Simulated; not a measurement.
# Relaxation around Cu on the Mg site in MgF₂

Cu on the Mg site in MgF₂, a crystal with space group P4₂/mnm: neutral, in a supercell of 72 atoms whose total spin moment was set to 1 μB. The atoms were relaxed with PBEsol.

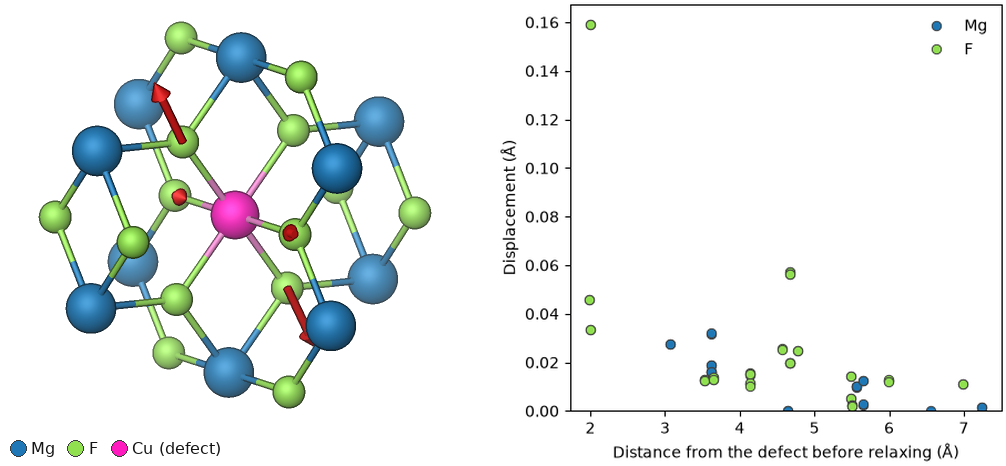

Left: the surroundings of the defect before relaxing, with arrows 9 times as long as the displacements. Right: how far each other atom moves.

The nearest neighbours of the Cu atom are six F. Some of them move toward it and others away: F from 1.99–2.00 Å to 1.95–2.16 Å. The largest displacement of another atom is 0.16 Å; beyond 4.6 Å, half the shortest distance between a defect and its periodic image, no atom moves by more than 0.06 Å.

Run time: 3.3 min on 4 threads of Arm Neoverse V1, shared host (relaxation of atoms, PBEsol, spin-polarised, Mg23CuF48, 72 atoms, k-mesh 1×1×1, cutoff 420 eV).
